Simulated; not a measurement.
## Electronic structure of CaMg in real space

```yaml
crystal:
  lattice:
    - [3.46220, 0.00000, 0.00000]
    - [-1.73110, 2.99835, 0.00000]
    - [0.00000, 0.00000, 4.86470]
  atoms:
    - { symbol: Ca, position: [0.00000, 0.00000, 0.50000] }
    - { symbol: Mg, position: [0.66667, 0.33333, 0.00000] }
```

Space group P-6m2; a structure from a database of computed crystals, not necessarily the ambient phase; computed pressure about 9 GPa in this cell.

All numbers below come from DFT PBEsol, scalar-relativistic, plane waves, PAW.

The density is the valence pseudo-density of a PAW calculation; it isn't the true density close to the nuclei.

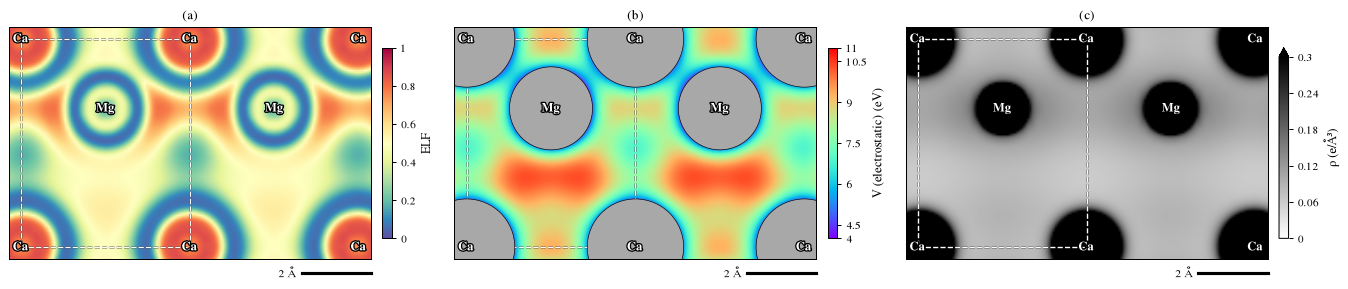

Figure 1. (a) electron localisation function; (b) electrostatic potential energy of an electron; (c) valence electron density on the (110) plane of the conventional cell. Grey discs cover the atomic cores in the potential map.

Read the bonding off the picture.

Answer. Atoms in the plane: Ca and Mg.
Ca–Mg (3.15 Å): ρ at the midpoint is about 0.1 e/Å³; the ELF is about 0.30 at the midpoint (no shared electron pair shows on this line).
Between the atoms the lowest density in this plane is 0.06 e/Å³.
The features right at Ca lie inside the PAW spheres, where the map follows smoothed inner orbitals and isn't to be read closely.
Outside the cores the potential energy rises away from the atoms and is highest about 2.1 Å from the nearest atoms; its zero is arbitrary.

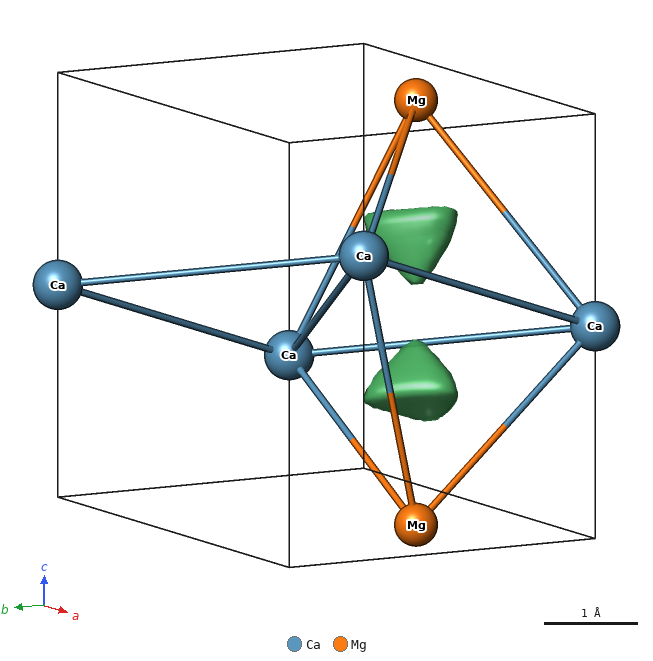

Figure 2. Isosurface of the ELF at 0.7 (green), seen at an oblique angle. Only the valence region is drawn (cores and ρ < 0.01 e/Å³ removed). Sticks mark near contacts.

Where are the electrons localised?

Answer. The surface consists of two pockets between the atoms, centred on no nucleus (multi-centre or interstitial), counted in one cell of 2 atoms. Regions shared between cells count once. Profiles from the grid: Ca–Ca (3.46 Å): the ELF is about 0.20 at the midpoint; no localised pair shows between them.

Does the calculation make it a metal, or give it a gap?

Answer. It is gapless in this calculation (a metal or semimetal).

Time and hardware: a run of the PBEsol single point behind this (2 atoms in its input) took 13 s of wall time on one thread of Arm Neoverse V2, with a peak memory of 0.42 GiB. Command: `dft run input.yaml --threads 1 --pin off --max-ram 2048MiB --backend cpu --events-out ev --progress --plain --runs-dir out`. The host was shared, and the program was a development build.
